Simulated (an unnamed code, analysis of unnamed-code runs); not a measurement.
## Charge state 0 of H_i (bond centre, by As) in AlAs (F-43m)

One charge state (0) of a hydrogen interstitial in AlAs (F-43m), run in a cell of 54 host atoms with 1 H put in.

Calculated with the unnamed code; plane-wave PAW DFT, PBE; relaxation and single points of a defect supercell.

### Step 1. Starting point

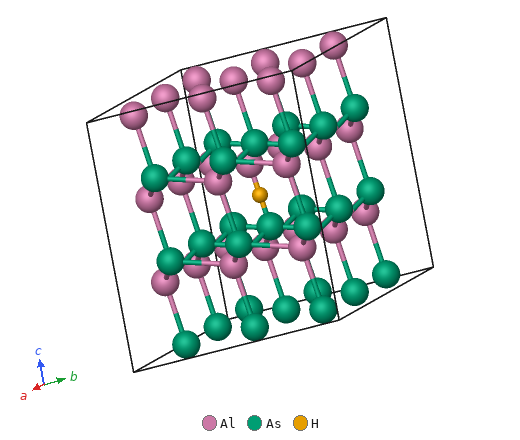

Start, viewed slightly off an axis; aluminium pink, arsenic teal, hydrogen orange.

The cell holds 55 atoms: 27 Al, 27 As and 1 H. Its edges and angles: a = 12.150 Å, b = 12.150 Å, c = 12.150 Å, α = 60.0°, β = 60.0°, γ = 60.0°. It derives from AlAs (space group F-43m). Nearest the centre at fractional (0.375, 0.375, 0.542): H55 at 0.00 Å, Al29 at 1.24 Å, As28 at 1.24 Å, As30 at 3.12 Å, As24 at 3.12 Å, As12 at 3.12 Å, Al33 at 3.12 Å, Al45 at 3.12 Å.

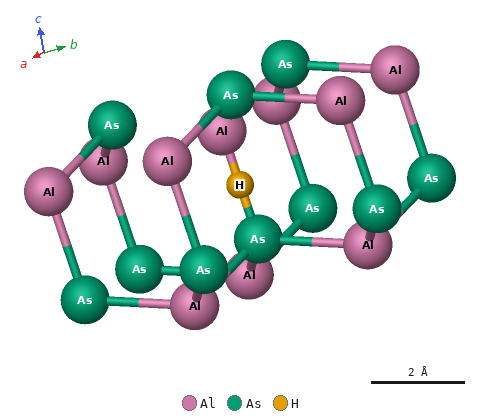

The atoms within 5 Å of the centre.

The host's dielectric constants go in as inputs: 9.51 for the electrons alone, 11.54 with the ions, computed on the host (DFPT, PBEsol, on the r2SCAN cell), and a cell off the functional's own equilibrium shifts the ionic part.

The cell's shortest repeat is 12.2 Å.

The total moment is held at 1 μB.

### Step 2. Geometry, PBE

Each atom starts 0.05 Å or so off its site in a random direction: a symmetric start keeps its symmetry, and would miss off-centre moves and Jahn–Teller distortions. Forces are taken at the zone centre alone. The electron count is odd, so at least one spin is unpaired; this run locks the moment at 1 μB.

Contents of q0_M1.relax_smeared/input.yaml:

```yaml
crystal:
  lattice:
    - [0.0, 8.59147359, 8.59147359]
    - [8.59147359, 0.0, 8.59147359]
    - [8.59147359, 8.59147359, 0.0]
  atoms:
    - { symbol: Al, position: [0.0, 0.0, 0.0] }
    - { symbol: As, position: [0.08333333, 0.08333333, 0.08333333] }
    - { symbol: Al, position: [0.0, 0.0, 0.33333333] }
    - { symbol: As, position: [0.08333333, 0.08333333, 0.41666667] }
    - { symbol: Al, position: [0.0, 0.0, 0.66666667] }
    - { symbol: As, position: [0.08333333, 0.08333333, 0.75] }
    - { symbol: Al, position: [0.0, 0.33333333, 0.0] }
    - { symbol: As, position: [0.08333333, 0.41666667, 0.08333333] }
    - { symbol: Al, position: [0.0, 0.33333333, 0.33333333] }
    - { symbol: As, position: [0.08333333, 0.41666667, 0.41666667] }
    - { symbol: Al, position: [0.0, 0.33333333, 0.66666667] }
    - { symbol: As, position: [0.08333333, 0.41666667, 0.75] }
    - { symbol: Al, position: [0.0, 0.66666667, 0.0] }
    - { symbol: As, position: [0.08333333, 0.75, 0.08333333] }
    - { symbol: Al, position: [0.0, 0.66666667, 0.33333333] }
    - { symbol: As, position: [0.08333333, 0.75, 0.41666667] }
    - { symbol: Al, position: [0.0, 0.66666667, 0.66666667] }
    - { symbol: As, position: [0.08333333, 0.75, 0.75] }
    - { symbol: Al, position: [0.33333333, 0.0, 0.0] }
    - { symbol: As, position: [0.41666667, 0.08333333, 0.08333333] }
    - { symbol: Al, position: [0.33333333, 0.0, 0.33333333] }
    - { symbol: As, position: [0.41666667, 0.08333333, 0.41666667] }
    - { symbol: Al, position: [0.33333333, 0.0, 0.66666667] }
    - { symbol: As, position: [0.41666667, 0.08333333, 0.75] }
    - { symbol: Al, position: [0.33333333, 0.33333333, 0.0] }
    - { symbol: As, position: [0.41666667, 0.41666667, 0.08333333] }
    - { symbol: Al, position: [0.33333333, 0.33333333, 0.33333333] }
    - { symbol: As, position: [0.41666667, 0.41666667, 0.41666667] }
    - { symbol: Al, position: [0.33333333, 0.33333333, 0.66666667] }
    - { symbol: As, position: [0.41666667, 0.41666667, 0.75] }
    - { symbol: Al, position: [0.33333333, 0.66666667, 0.0] }
    - { symbol: As, position: [0.41666667, 0.75, 0.08333333] }
    - { symbol: Al, position: [0.33333333, 0.66666667, 0.33333333] }
    - { symbol: As, position: [0.41666667, 0.75, 0.41666667] }
    - { symbol: Al, position: [0.33333333, 0.66666667, 0.66666667] }
    - { symbol: As, position: [0.41666667, 0.75, 0.75] }
    - { symbol: Al, position: [0.66666667, 0.0, 0.0] }
    - { symbol: As, position: [0.75, 0.08333333, 0.08333333] }
    - { symbol: Al, position: [0.66666667, 0.0, 0.33333333] }
    - { symbol: As, position: [0.75, 0.08333333, 0.41666667] }
    - { symbol: Al, position: [0.66666667, 0.0, 0.66666667] }
    - { symbol: As, position: [0.75, 0.08333333, 0.75] }
    - { symbol: Al, position: [0.66666667, 0.33333333, 0.0] }
    - { symbol: As, position: [0.75, 0.41666667, 0.08333333] }
    - { symbol: Al, position: [0.66666667, 0.33333333, 0.33333333] }
    - { symbol: As, position: [0.75, 0.41666667, 0.41666667] }
    - { symbol: Al, position: [0.66666667, 0.33333333, 0.66666667] }
    - { symbol: As, position: [0.75, 0.41666667, 0.75] }
    - { symbol: Al, position: [0.66666667, 0.66666667, 0.0] }
    - { symbol: As, position: [0.75, 0.75, 0.08333333] }
    - { symbol: Al, position: [0.66666667, 0.66666667, 0.33333333] }
    - { symbol: As, position: [0.75, 0.75, 0.41666667] }
    - { symbol: Al, position: [0.66666667, 0.66666667, 0.66666667] }
    - { symbol: As, position: [0.75, 0.75, 0.75] }
    - { symbol: H, position: [0.375, 0.375, 0.541667] }
  host:
    repeats: [3, 3, 3]
    atoms:
      - { symbol: Al, position: [0.0, 0.0, 0.0] }
      - { symbol: As, position: [0.25, 0.25, 0.25] }
basis:
  ecutwfc: 420
  xc_grid: 2
hamiltonian:
  xc: pbe
  pseudopotentials: { kind: paw, paw: { folder: soft_1 } }
kpoints:
  mp_grid: { grid: [1, 1, 1] }
magnetization:
  spin_polarized: true
  initial_magnetization: 1
  spin_locking: { lock_magnetization: hard }
scf:
  occupations: { method: fermi_dirac, width: 0.01 }
  max_iter: 60
output:
  forces: true
  charged_corrections:
    epsilon: 9.51
    static_epsilon: 11.54
    defect_position: [0.375, 0.375, 0.541667]
relax:
  f_tol: 0.01
  max_steps: 80
  random_displacement: { amplitude: 0.05, seed: 7708 }
checkpoint:
  write: "../q0_M1.relax_smeared.run"
  compress: false
  write_wavefunctions: true
  write_every: 100000
```

The run is started by

```bash
> dft run input.yaml --threads 4 --pin off --max-ram 7536MiB --backend cpu --events-out ev --progress --plain --runs-dir out
```

Numbers of over 12 decimals in the logs are rounded to 6 here.

What it wrote:

```text
[... repeated set-up lines and file paths are left out, and long positions are rounded to six places ...]
Engine: dft, aarch64-unknown-linux-gnu
Pseudopotentials: kind: paw
Pseudopotential: Al, paw, valence charge 3, recommended cutoff 420 eV (normal), soft_1/Al.paw
Pseudopotential: As, paw, valence charge 15, recommended cutoff 420 eV (normal), soft_1/As.paw
Pseudopotential: H, paw, valence charge 1, recommended cutoff 420 eV (normal), soft_1/H.paw
Functional definition: PBE
  parameter kappa = 0.804
  parameter beta = 0.066725
  exchange = pbe_x(kappa = kappa, mu = beta*pi^2/3)
  correlation = pbe_c(beta = beta)
Crystal: 55 atoms, lattice volume = 1268.332 Å³
Basis set: ecut = 420 eV, 24933 PW (Γ), exchange–correlation on 180×180×180 points (8 copies of the dense FFT grid, shifted against one another)
Bands: 299, of which v1, the nominal top of the filled ones, is band 244 counted from 1 (243 counted from 0)
Symmetry: 1 space group operations
k-points: 1
Non-local potential: Al, projectors of the file, l = 0: 2, l = 1: 2, l = 2: 1
Non-local potential: As, projectors of the file, l = 0: 2, l = 1: 2, l = 2: 3, l = 3: 1
Non-local potential: H, projectors of the file, l = 0: 2, l = 1: 1
PAW form: soft (Blöchl's): semilocal exchange-correlation on the pseudo side does not see the compensation charge
PAW one-centre angular grid: Al, 110 points (default); XC on 64 Gauss nodes
PAW one-centre angular grid: As, 590 points (default); XC on 64 Gauss nodes
PAW one-centre angular grid: H, 110 points (default); XC on 64 Gauss nodes
Initial density: superposition of atomic densities (chi_scale 0.1, normalization cell)
Starting moments: Σ|m| = 1 μB on 55 of 55 sites
Initial wavefunctions: pseudopotential atomic-orbital guess
Functional: x = pbe(κ = 0.804, μ = 0.219515), c = pbe(β = 0.066725)
SCF iter   1: F=—  HF=-145661.366326 eV  |F-HF|=—  |Δ(HF+E_count)|=         —  Δρ=2.16e-2 (↑2.16e-2 ↓2.16e-2)  dr2=3.17e1  dr2_m=3.12e-2  M=1.000 μB ∫|m|=1.023 μB  β_m=0.30  ethr=3.10e-3  ⟨swp⟩=6.0  Hψ=2198  notcnv=0  defer=20
preconditioner: auto → Resta (q_TF=auto, 2.326 Å⁻¹)  ε∞=4.4  [insulator: Δε(μ)=0.323 eV  Ē_g=8.234 eV  σ=0.010 eV  W_gap=1.00  n_scr=282 (ndim 8)  ℏωp=15.3 eV  f_vac=0.000  D(μ)=0.00/eV (n_scr^D=0)  ε∞_Penn≈4.4]
spin=Collinear: Resta preconditioning applied to the charge; magnetization (m = ρ↑ − ρ↓) channel mixes plain (no charge-response kernel on spin).
SCF iter   2: F=—  HF=-145657.422221 eV  |F-HF|=—  |Δ(HF+E_count)|=    3.94e0  Δρ=1.60e-2 (↑1.60e-2 ↓1.60e-2)  dr2=1.67e1  dr2_m=2.00e-2  M=1.000 μB ∫|m|=1.032 μB  β_m=0.65  ethr=3.10e-3  ⟨swp⟩=2.0  Hψ=702  notcnv=0  defer=61
SCF iter   3: F=—  HF=-145653.507355 eV  |F-HF|=—  |Δ(HF+E_count)|=    3.91e0  Δρ=2.51e-3 (↑2.50e-3 ↓2.51e-3)  dr2=4.06e-1  dr2_m=4.91e-4  M=1.000 μB ∫|m|=1.134 μB  β_m=0.64  ethr=3.10e-3  ⟨swp⟩=3.0  Hψ=748  notcnv=0  defer=61
SCF iter   4: F=—  HF=-145653.510608 eV  |F-HF|=—  |Δ(HF+E_count)|=   3.25e-3  Δρ=1.25e-3 (↑1.25e-3 ↓1.25e-3)  dr2=8.95e-2  dr2_m=1.22e-4  M=1.000 μB ∫|m|=1.134 μB  β_m=0.78  ethr=8.34e-5  ⟨swp⟩=2.5  Hψ=1188  notcnv=0  defer=90
SCF iter   5: F=—  HF=-145653.582692 eV  |F-HF|=—  |Δ(HF+E_count)|=   7.21e-2  Δρ=3.12e-4 (↑3.12e-4 ↓2.91e-4)  dr2=7.89e-3  dr2_m=2.58e-5  M=1.000 μB ∫|m|=1.136 μB  β_m=0.89  ethr=1.84e-5  ⟨swp⟩=3.5  Hψ=762  notcnv=0  defer=90
SCF iter   6: F=—  HF=-145653.594275 eV  |F-HF|=—  |Δ(HF+E_count)|=   1.16e-2  Δρ=1.02e-4 (↑1.02e-4 ↓1.02e-4)  dr2=8.18e-4  dr2_m=2.09e-7  M=1.000 μB ∫|m|=1.137 μB  β_m=0.90  ethr=1.62e-6  ⟨swp⟩=3.0  Hψ=1022  notcnv=0  defer=90
SCF iter   7: F=—  HF=-145653.595735 eV  |F-HF|=—  |Δ(HF+E_count)|=   1.46e-3  Δρ=3.55e-5 (↑3.55e-5 ↓3.28e-5)  dr2=7.37e-5  dr2_m=3.99e-7  M=1.000 μB ∫|m|=1.137 μB  β_m=0.82  ethr=1.68e-7  ⟨swp⟩=2.0  Hψ=1065  notcnv=0  defer=90
SCF iter   8: F=—  HF=-145653.595764 eV  |F-HF|=—  |Δ(HF+E_count)|=   2.85e-5  Δρ=1.18e-5 (↑1.18e-5 ↓1.17e-5)  dr2=1.04e-5  dr2_m=7.41e-9  M=1.000 μB ∫|m|=1.137 μB  β_m=0.77  ethr=1.51e-8  ⟨swp⟩=3.0  Hψ=1402  notcnv=0  defer=90
SCF iter   9: F=-145653.595772 eV  HF=-145653.595770 eV  |F-HF|=1.96e-6  |Δ(HF+E_count)|=   6.22e-6  Δρ=4.13e-6 (↑4.13e-6 ↓3.90e-6)  dr2=1.06e-6  dr2_m=6.97e-9  M=1.000 μB ∫|m|=1.136 μB  ethr=5.13e-10  ⟨swp⟩=4.0  Hψ=2066  notcnv=0
SCF 1 converged in 9 iterations: F = -145653.595772 eV  dr2 = 1.06e-6
  greatest PAW one-centre occupation: 0.999 electrons in one spin orbital (limit 2), on the As atom at site 27 (counted from 0), in its partial waves of l = 2
relax step   1: F+E_penalty+E_count = -145653.59577207 eV  Δ(F+E_penalty+E_count) = +0.000e0 eV  max|allowed force component| = 8.043e0 eV/Å  Δτ_max = 0.0000 Å  (9 SCF iters, dr2 threshold 2.50e-6 eV, accepted)
[... the SCF cycles and remarks between the steps are left out from here to the last step ...]
relax step   2: F+E_penalty+E_count = -145656.58335711 eV  Δ(F+E_penalty+E_count) = -2.988e0 eV  max|allowed force component| = 3.594e0 eV/Å  Δτ_max = 0.1986 Å  (6 SCF iters, dr2 threshold 1.00e-4 eV, accepted)
relax step   3: F+E_penalty+E_count = -145657.72537477 eV  Δ(F+E_penalty+E_count) = -1.142e0 eV  max|allowed force component| = 9.307e-1 eV/Å  Δτ_max = 0.1993 Å  (5 SCF iters, dr2 threshold 1.00e-4 eV, accepted)
relax step   4: F+E_penalty+E_count = -145657.92482027 eV  Δ(F+E_penalty+E_count) = -1.994e-1 eV  max|allowed force component| = 1.148e-1 eV/Å  Δτ_max = 0.1967 Å  (6 SCF iters, dr2 threshold 5.81e-5 eV, accepted)
relax step   5: F+E_penalty+E_count = -145657.93548824 eV  Δ(F+E_penalty+E_count) = -1.067e-2 eV  max|allowed force component| = 6.952e-2 eV/Å  Δτ_max = 0.0901 Å  (6 SCF iters, dr2 threshold 8.24e-7 eV, accepted)
relax step   6: F+E_penalty+E_count = -145657.93689844 eV  Δ(F+E_penalty+E_count) = -1.410e-3 eV  max|allowed force component| = 3.840e-2 eV/Å  Δτ_max = 0.0122 Å  (5 SCF iters, dr2 threshold 3.02e-7 eV, accepted)
relax step   7: F+E_penalty+E_count = -145657.93716994 eV  Δ(F+E_penalty+E_count) = -2.715e-4 eV  max|allowed force component| = 1.948e-2 eV/Å  Δτ_max = 0.0028 Å  (5 SCF iters, dr2 threshold 4.50e-7 eV, accepted)
SCF iter   1: F=—  HF=-145657.936964 eV  |F-HF|=—  |Δ(HF+E_count)|=         —  Δρ=4.98e-5 (↑4.33e-5 ↓4.98e-5)  dr2=8.05e-5  dr2_m=6.68e-6  M=1.000 μB ∫|m|=1.122 μB  β_m=0.30  ethr=2.41e-7  ⟨swp⟩=5.0  Hψ=1638  notcnv=0  defer=96
SCF iter   2: F=—  HF=-145657.937276 eV  |F-HF|=—  |Δ(HF+E_count)|=   3.12e-4  Δρ=3.53e-5 (↑3.20e-5 ↓3.53e-5)  dr2=3.91e-5  dr2_m=3.68e-6  M=1.000 μB ∫|m|=1.122 μB  β_m=0.65  ethr=1.65e-8  ⟨swp⟩=2.0  Hψ=861  notcnv=0  defer=96
SCF iter   3: F=—  HF=-145657.937280 eV  |F-HF|=—  |Δ(HF+E_count)|=   4.19e-6  Δρ=4.52e-6 (↑4.52e-6 ↓3.98e-6)  dr2=5.38e-7  dr2_m=6.08e-8  M=1.000 μB ∫|m|=1.121 μB  β_m=0.72  ethr=8.02e-9  ⟨swp⟩=2.5  Hψ=990  notcnv=0  defer=96
iter 4 did not close the SCF: its close was put off for a magnetic moment that had not settled (scf_convergence_deferred on its scf_iter line)
SCF iter   4: F=-145657.937280 eV  HF=-145657.937280 eV  |F-HF|=3.17e-8  |Δ(HF+E_count)|=   3.61e-7  Δρ=1.44e-6 (↑1.44e-6 ↓1.42e-6)  dr2=9.78e-8  dr2_m=5.57e-9  M=1.000 μB ∫|m|=1.121 μB  β_m=0.71  ethr=2.05e-11  ⟨swp⟩=4.5  Hψ=2068  notcnv=0
SCF iter   5: F=-145657.937280 eV  HF=-145657.937280 eV  |F-HF|=9.90e-9  |Δ(HF+E_count)|=   2.42e-8  Δρ=4.65e-7 (↑4.65e-7 ↓4.38e-7)  dr2=1.04e-8  dr2_m=4.71e-10  M=1.000 μB ∫|m|=1.121 μB  ethr=2.01e-11  ⟨swp⟩=2.0  Hψ=1934  notcnv=0
SCF 8 converged in 5 iterations: F = -145657.937280 eV  dr2 = 1.04e-8
relax step   8: F+E_penalty+E_count = -145657.93728047 eV  Δ(F+E_penalty+E_count) = -1.105e-4 eV  max|allowed force component| = 2.388e-3 eV/Å  Δτ_max = 0.0050 Å  (5 SCF iters, accepted)
NSCF: frozen V_eff on 1 k-points
the band table was solved once a step of the walk had ended and its energy, with any forces and stress, was formed, with the checks that follow a solve (2314 applications of the Hamiltonian). They found nothing against the state; [...]
SCF converged after 5 iterations
Magnetization: 1.0000 μB (244.0000 up, 243.0000 down)
Absolute magnetization: 1.1231 μB (∫|ρ↑−ρ↓|, with the PAW one-centre terms)
Spin contamination: 0.0027 ħ² per cell (⟨S²⟩ above its minimum at these occupations)
Per-site moments (μB) at R_I (Å): [(7.852082656839797e-5, 1.022568), (-0.000479325, 1.021319), (0.000752092, 1.022848), [... 52 left out ...]
Free energy (F): -145657.937280 eV
Harris-Foulkes:  -145657.937280 eV  (|F-HF|=9.90e-9)
Internal energy: -145657.937280 eV  (E = F + TS)
E sigma→0 (E₀):  -145657.937280 eV
Fermi energy:    6.993437 (↑ 7.144320, ↓ 6.543482) eV
--- Per-component energies (eV) ---
  E_band       = -7386.765972
  E_kinetic    = 3292.785870
  E_local      = -65192.408187  (includes V_loc(G=0)·N_el)
  E_nonlocal   = -10351.137040
  E_hartree    = 35398.232751
  E_xc         = -2930.859354
  E_vxc        = -2795.194574  (∫ρ·V_xc dr)
  E_paw        = -67043.948415  (= ΣΔE_a)
  E_vpaw       = -3137.276488  (= ΣTr[D̂ρ^β])
  E_aug_tail   = -0.001156  (compensation charges beyond the density's cutoff)
  E_ewald      = -38830.601750
  E_smearing   = -0.000000  (= −TS)
  E_closure    = -0.000000  (closes the sum)
  Σ components = -145657.937280   (vs F -145657.937280, Δ=0.00e0)
--- Forces (eV/Å), atoms counted from 1 ---
  atom   1  Al     0.00074870     0.00043293     0.00041291
  atom   2  As     0.00049413     0.00056194    -0.00144703
  [... 9 atoms left out ...]
  atom  12  As     0.00140180    -0.00238870    -0.00098597
  [... 11 atoms left out ...]
  atom  24  As    -0.00232394     0.00088990    -0.00080423
  [... 2 atoms left out ...]
  atom  27  Al     0.00052103     0.00068313     0.00063467
  atom  28  As    -0.00058630    -0.00112103     0.00025788
  atom  29  Al    -0.00054707    -0.00098350     0.00139919
  atom  30  As     0.00112369     0.00103664     0.00185665
  [... 2 atoms left out ...]
  atom  33  Al    -0.00021432     0.00086630    -0.00031020
  [... 11 atoms left out ...]
  atom  45  Al     0.00013757     0.00025196    -0.00035770
  [... 1 atom left out ...]
  atom  47  Al     0.00123279     0.00054469     0.00104094
  [... 7 atoms left out ...]
  atom  55  H      0.00060407     0.00052222    -0.00057117
  max |Σ_I F_I| component: 1.14e-5 eV/Å
--- Band table (eV) ---
  k-point 0 ↑: bands = ["-28.6930", "-28.6427", "-28.6427", "-28.5291", [... 291 left out ...] "11.4604", "11.9523", "11.9523", "11.9850"]
  k-point 0 ↓: bands = ["-28.6248", "-28.5873", "-28.5873", "-28.5168", [... 291 left out ...] "11.5768", "11.9619", "11.9620", "12.0081"]
--- Relaxed structure (8 steps of the walk, 8 accepted, 0 SCFs on fresh bases) ---
  F+E_penalty+E_count = -145657.93728047 eV   max|allowed force component| = 2.388e-3 eV/Å
  atoms:
    - { symbol: Al, position: [-0.000319, -0.001136, 0.002804] }
    - { symbol: As, position: [0.083118, 0.082318, 0.085792] }
    [... 9 atoms left out ...]
    - { symbol: As, position: [0.078922, 0.416098, 0.754969] }
    [... 11 atoms left out ...]
    - { symbol: As, position: [0.416940, 0.078072, 0.754979] }
    [... 2 atoms left out ...]
    - { symbol: Al, position: [0.333192, 0.332371, 0.323685] }
    - { symbol: As, position: [0.438652, 0.437825, 0.351801] }
    - { symbol: Al, position: [0.322922, 0.322069, 0.699002] }
    - { symbol: As, position: [0.416927, 0.416101, 0.754968] }
    [... 2 atoms left out ...]
    - { symbol: Al, position: [0.333194, 0.676853, 0.323681] }
    [... 11 atoms left out ...]
    - { symbol: Al, position: [0.677671, 0.332383, 0.323687] }
    [... 1 atom left out ...]
    - { symbol: Al, position: [0.666568, 0.331158, 0.668687] }
    [... 7 atoms left out ...]
    - { symbol: H, position: [0.379733, 0.378881, 0.528573] }
```

Elapsed: 2.5 min, on 4 threads of Arm Neoverse V2, shared host; peak memory 2.6 GiB.

Relaxation path:

```csv
step,energy less that of the first step (eV),largest force component (eV/Å)
1,0.0000,8.0427
2,-2.9876,3.5936
3,-4.1296,0.9307
4,-4.3290,0.1148
5,-4.3397,0.0695
6,-4.3411,0.0384
7,-4.3414,0.0195
8,-4.3415,0.0024
```

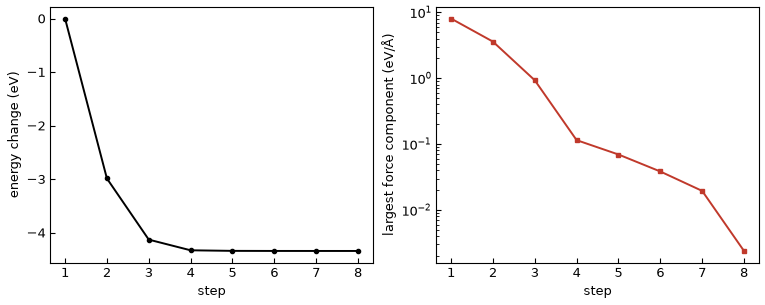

Energy and largest force along the relaxation.

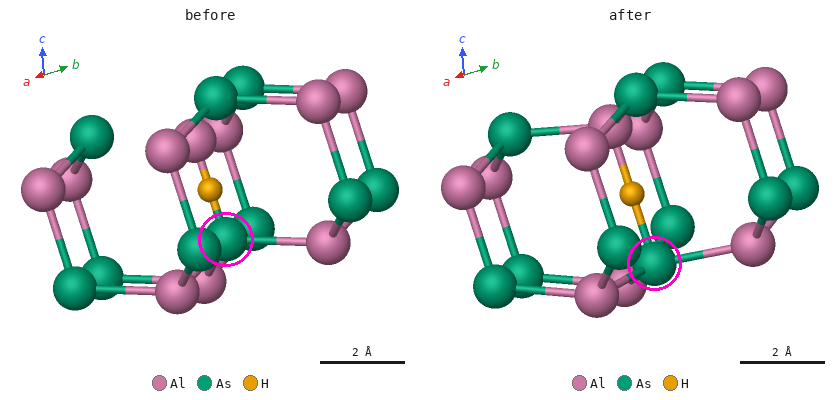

Before and after: the atoms that start within 5 Å of the centre. As28, which moves most, is ringed if it is among them.

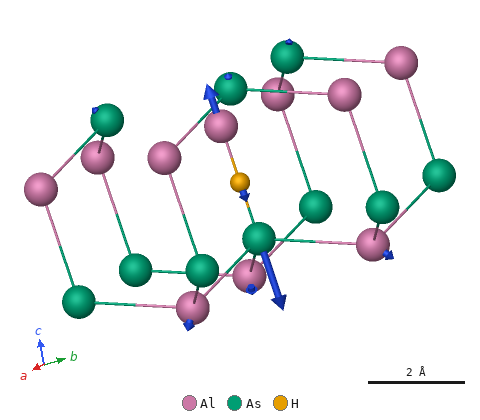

Displacements in the relaxation from the typed sites near the centre, exaggerated, the mean shift taken out; the longest in the cell stands for 0.64 Å.

The atoms that moved most (Å, from the sites as typed, ahead of the random displacement, the mean shift of all atoms taken out):

```csv
atom,dx,dy,dz,length
As28,-0.371,-0.371,0.371,0.643
Al29,0.185,0.186,-0.186,0.322
H55,-0.075,-0.075,0.074,0.129
Al27,-0.087,-0.087,-0.009,0.123
Al33,0.009,-0.087,0.087,0.123
Al45,-0.087,0.009,0.087,0.123
As24,0.002,0.042,-0.042,0.060
As12,0.042,0.002,-0.042,0.060
```

The largest force component ends at 0.0024 eV/Å, within the tolerance of 0.01 eV/Å. The energy fell by 4.34 eV, counted from the randomly displaced start.

Neighbours of H55 at the end:

```csv
atom,distance (Å)
Al29,1.691
As28,1.754
Al45,3.158
Al27,3.158
Al33,3.158
As30,3.266
As12,3.266
As24,3.266
```

(Continued in part 2 of 2.)

[Logs are printed without paths, hosts, clocks, repeated set-up lines and the standing remarks that a program may print on its own settings, such as how far it seeks lower states.]

[Hosts, paths, dates, database ids (printed as entryN), source tags and the programs' standing remarks are cut or masked in the printed files.]

[A defect's name tells the site on which it was built; relaxed atoms can leave that site.]

[For some hosts the program warned that the k-mesh of the response run may be too coarse for force constants and the static dielectric constant; such warnings are not shown here.]
